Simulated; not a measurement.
# TiCo: magnetic order against temperature

TiCo (space group Pm3̄m, No. 221), a = 2.986 Å. Classical Heisenberg spins (512 of them), simulated by Monte Carlo with exchange couplings computed with PBEsol.

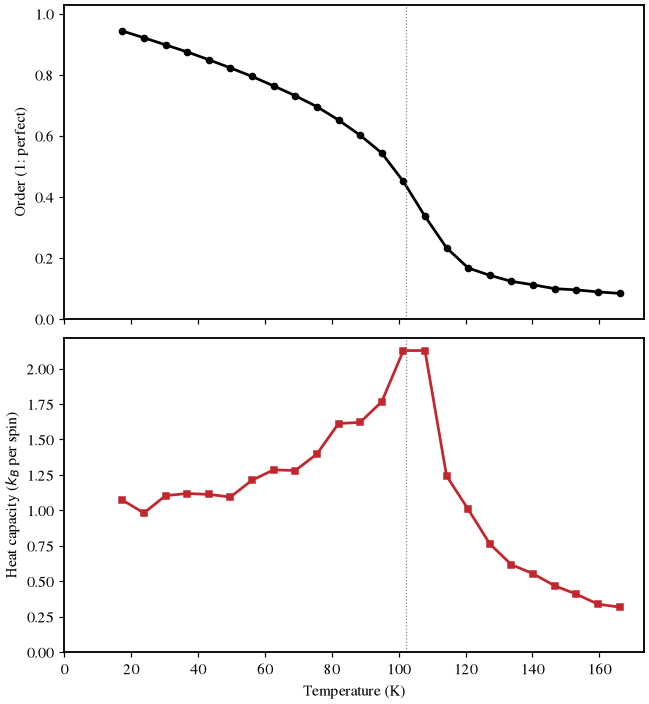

The heat capacity peaks near 102 K, where the ferromagnetic order breaks down; the grid of temperatures makes this uncertain by some 6 K. Mean-field theory with the same couplings puts the transition at 147 K, about 40 % higher, because it leaves out the fluctuations of neighbouring spins. Couplings and temperature belong to the order that was computed; the real material may order differently. Above the peak a little order remains because the simulated piece of crystal is finite, and the scatter of the points is statistical. Towards low temperature the heat capacity tends to one k_B per spin, not to zero: the spins are classical vectors.

The run says nothing on whether this crystal structure is the stable one.

The run (SCF, exchange couplings and bands, from a saved state, PBEsol, spin-polarised, TiCo, 2 atoms, k-mesh 14×14×14, cutoff 420 eV) took 2.2 min on 4 threads of Arm Neoverse V1, shared host. The earlier runs whose files it reads are not counted.
